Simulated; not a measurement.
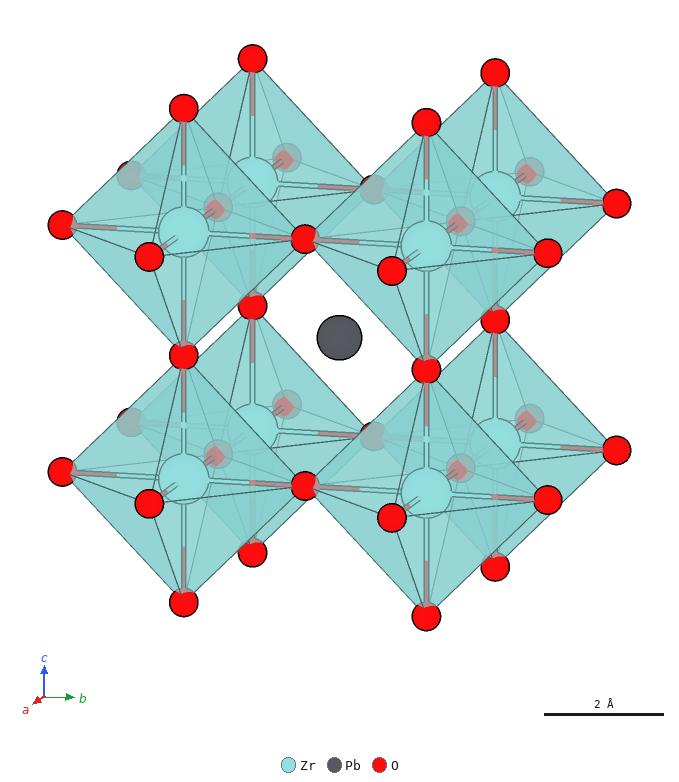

Fig. 1: The structure (polyhedral view of the cell of the calculation, seen slightly off an axis; polyhedra are completed across the faces of the cell).

## Single-point calculation of ZrPbO3

The run: single-point calculation of ZrPbO3 (5 atoms in the cell). Method and program: DFT PBE, scalar-relativistic, plane waves, PAW, no spin polarisation.

The structure derives from a Materials Project entry.

Input:
```yaml
crystal:
  lattice:
    - [4.2596550964, 0.0, 0.0]
    - [0.0, 4.2596550964, 0.0]
    - [0.0, 0.0, 4.2596550964]
  atoms:
    - { symbol: Zr, position: [0.0, 0.0, 0.0] }
    - { symbol: Pb, position: [0.5, 0.5, 0.5] }
    - { symbol: O, position: [0.5, 0.0, 0.0] }
    - { symbol: O, position: [0.0, 0.0, 0.5] }
    - { symbol: O, position: [0.0, 0.5, 0.0] }
basis:
  ecutwfc: 520.0
kpoints:
  mp_grid: { grid: [8, 8, 8] }
hamiltonian:
  xc: pbe
scf:
  occupations: { method: gaussian, width: 0.05 }
output:
  forces: true
  stress: true
  eigenvalues: true
```

Launched with:
```bash
dft run input.yaml --threads 1 --pin off --max-ram 2048MiB --backend cpu --events-out ev --progress --plain --runs-dir out
```

The program's output:
```
Engine: dft, x86_64-unknown-linux-gnu
Pseudopotentials: kind: paw
Pseudopotential: Zr, paw, valence charge 12, recommended cutoff 420 eV (normal), Zr.paw
Pseudopotential: Pb, paw, valence charge 14, recommended cutoff 420 eV (normal), Pb.paw
Pseudopotential: O, paw, valence charge 6, recommended cutoff 420 eV (normal), O.paw
Functional definition: PBE
  parameter kappa = 0.804
  parameter beta = 0.06672455060314922
  exchange = pbe_x(kappa = kappa, mu = beta*pi^2/3)
  correlation = pbe_c(beta = beta)
Crystal: 5 atoms, lattice volume = 77.290 Å³
Basis set: ecut = 520 eV, 2103 PW (Γ), exchange–correlation on 64×64×64 points (8 copies of the dense FFT grid, shifted against one another)
Bands: 27, of which v1, the nominal top of the filled ones, is band 22 counted from 1 (21 counted from 0)
Symmetry: 48 space group operations
Space group: Pm-3m (ITA 221), of the structure as read, at distance tolerance 4.3e-5 Å
k-points: 35 of 512
Non-local potential: Zr, projectors of the file, l = 0: 3, l = 1: 2, l = 2: 2, l = 3: 2
Non-local potential: Pb, projectors of the file, l = 0: 2, l = 1: 2, l = 2: 2, l = 3: 2
Non-local potential: O, projectors of the file, l = 0: 2, l = 1: 2, l = 2: 1
PAW form: soft (Blöchl's): semilocal exchange-correlation on the pseudo side does not see the compensation charge
PAW one-centre angular grid: Zr, 590 points (default); XC on 64 Gauss nodes
PAW one-centre angular grid: Pb, 590 points (default); XC on 64 Gauss nodes
PAW one-centre angular grid: O, 110 points (default); XC on 64 Gauss nodes
Initial density: superposition of atomic densities (neutral atoms: chi_scale 0, normalization atom), corrected by the library's trained network
Initial wavefunctions: pseudopotential atomic-orbital guess
Functional: x = pbe(κ = 0.804, μ = 0.2195149727645171), c = pbe(β = 0.06672455060314922)
SCF iter   1: F=—  HF=-17797.183297 eV  |F-HF|=—  |Δ(HF+E_count)|=         —  Δρ=1.34e-3  dr2=2.21e-3  ethr=1.77e-3  ⟨swp⟩=6.3  Hψ=4370  notcnv=0
preconditioner: auto → Resta (q_TF=auto, 2.484 Å⁻¹)  ε∞=4.2  [insulator: Δε(μ)=2.208 eV  Ē_g=15.403 eV  σ=0.050 eV  W_gap=1.00  n_scr=18 (ndim 8)  ℏωp=27.4 eV  f_vac=0.000  D(μ)=0.00/eV (n_scr^D=0)  ε∞_Penn≈4.2]
SCF iter   2: F=—  HF=-17797.183008 eV  |F-HF|=—  |Δ(HF+E_count)|=   2.90e-4  Δρ=8.07e-4  dr2=9.67e-4  ethr=5.02e-6  ⟨swp⟩=2.1  Hψ=1625  notcnv=0
SCF iter   3: F=—  HF=-17797.182710 eV  |F-HF|=—  |Δ(HF+E_count)|=   2.98e-4  Δρ=1.39e-4  dr2=6.14e-6  ethr=2.20e-6  ⟨swp⟩=2.0  Hψ=1239  notcnv=0
automatic band count: iteration 3 solves 26 bands in place of 27: the levels show a gap, and the empty bands left out lie too high to hold charge; the band table lists the bands solved (type scf.n_extra_bands for more)
SCF iter   4: F=—  HF=-17797.182305 eV  |F-HF|=—  |Δ(HF+E_count)|=   4.05e-4  Δρ=4.03e-5  dr2=1.14e-6  ethr=1.40e-8  ⟨swp⟩=2.0  Hψ=1680  notcnv=0
iter 5 did not close the SCF: its close was put off for the readings that it lacked (scf_convergence_deferred on its scf_iter line)
SCF iter   5: F=-17797.182305 eV  HF=-17797.182305 eV  |F-HF|=4.94e-8  |Δ(HF+E_count)|=   3.24e-7  Δρ=1.08e-5  dr2=6.78e-8  ethr=2.59e-9  ⟨swp⟩=2.0  Hψ=1257  notcnv=0
SCF iter   6: F=-17797.182305 eV  HF=-17797.182305 eV  |F-HF|=7.51e-9  |Δ(HF+E_count)|=   6.19e-8  Δρ=2.82e-6  dr2=4.27e-9  ethr=1.54e-10  ⟨swp⟩=2.7  Hψ=3318  notcnv=0
SCF 1 converged in 6 iterations: F = -17797.182305 eV  dr2 = 4.27e-9
  greatest PAW one-centre occupation: 0.995 electrons in one spin orbital (limit 2), on the Zr atom at site 0 (counted from 0), in its partial waves of l = 0
```

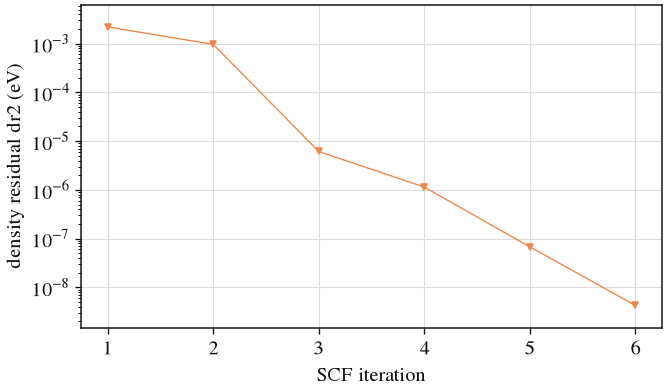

Fig. 2: Convergence of the self-consistent field: density residual dr2 against the SCF iteration. The residual falls at every step.

```
SCF converged after 6 iterations
Free energy (F): -17797.182305 eV
Harris-Foulkes:  -17797.182305 eV  (|F-HF|=7.51e-9)
Internal energy: -17797.182305 eV  (E = F + TS)
E sigma→0 (E₀):  -17797.182305 eV
Fermi energy:    9.737343 eV
--- Per-component energies (eV) ---
  E_band       = -168.670304
  E_kinetic    = 1138.381328
  E_local      = -2622.189393  (includes V_loc(G=0)·N_el)
  E_nonlocal   = 569.235738
  E_hartree    = 932.247387
  E_xc         = -604.445031
  E_vxc        = -606.123593  (∫ρ·V_xc dr)
  E_paw        = -13827.545819  (= ΣΔE_a)
  E_vpaw       = -512.471148  (= ΣTr[D̂ρ^β])
  E_aug_tail   = 0.002429  (compensation charges beyond the density's cutoff)
  E_ewald      = -3382.868944
  E_smearing   = -0.000000  (= −TS)
  E_closure    = -0.000000  (closes the sum)
  Σ components = -17797.182305   (vs F -17797.182305, Δ=0.00e0)
--- Forces (eV/Å), atoms counted from 1 ---
  atom   1  Zr    -0.00000000    -0.00000000     0.00000000
  atom   2  Pb     0.00000000     0.00000000    -0.00000000
  atom   3  O      0.00000000    -0.00000000    -0.00000000
  atom   4  O      0.00000000     0.00000000     0.00000000
  atom   5  O      0.00000000     0.00000000    -0.00000000
  max |Σ_I F_I| component: 2.98e-29 eV/Å
--- Stress (GPa, compression-positive) ---
       -7.245637       0.000000       0.000000
       -0.000000      -7.245637       0.000000
        0.000000       0.000000      -7.245637
  P = ⅓ Tr σ = -7.2456 GPa (-72.456 kbar)
--- Band table (eV; the first three rows and the last of 35) ---
  k-point 0: bands = ["-38.7474", "-16.8306", "-16.8306", "-16.8306", "-7.9018", "-7.6515", "-7.6515", "-7.3435", "-7.3435", "-7.3435", "-7.0830", "-7.0830", "2.2208", "6.2612", "6.2612", "6.2612", "7.7534", "7.7534", "7.7534", "8.1383", "8.1383", "8.1383", "12.1483", "12.1483", "12.1483", "14.5394"]
  k-point 1: bands = ["-38.7471", "-16.8599", "-16.8300", "-16.8300", "-7.8465", "-7.6302", "-7.6055", "-7.3455", "-7.3455", "-7.3434", "-7.1049", "-7.0495", "2.1234", "6.2839", "6.2839", "6.3153", "7.6501", "7.6501", "7.7192", "7.8043", "8.1106", "8.1106", "12.1549", "12.4171", "12.4171", "13.7882"]
  k-point 2: bands = ["-38.7463", "-16.9290", "-16.8283", "-16.8283", "-7.7528", "-7.5695", "-7.4948", "-7.3502", "-7.3502", "-7.3429", "-7.1672", "-6.9185", "1.9090", "5.9987", "6.3340", "6.3340", "7.4009", "7.4009", "7.6329", "7.6388", "8.1018", "8.1018", "12.1712", "12.5027", "12.9808", "12.9808"]
  k-point 34: bands = ["-38.7407", "-17.0113", "-17.0113", "-17.0113", "-7.4979", "-7.4979", "-7.4979", "-7.3237", "-7.3237", "-6.4327", "-6.4327", "-6.4327", "2.4996", "4.5274", "4.5274", "4.5274", "5.0056", "5.0056", "5.1899", "8.6295", "8.6295", "8.6295", "13.8579", "13.8579", "13.8579", "15.2114"]
```

Key numbers:

- outcome: converged
- space group (tolerance 0.01 Å): Pm-3m (221)
- electrons treated: 44
- free energy: −17797.1823 eV
- Fermi energy: 9.737 eV
- gap on the k-point mesh: 2.18 eV
- pressure: −7.25 GPa
- largest force (length of the vector): under 0.001 eV/Å
- hardware: 1 thread of Intel Xeon (Granite Rapids), 128 GiB of memory available, shared host
- wall time: 2.6 s
- peak memory: 0.44 GiB

Remarks:

Spin–orbit coupling is left out, which matters for Pb. The cell is under a tension of 7.2 GPa at this level, so it is not at its equilibrium volume.
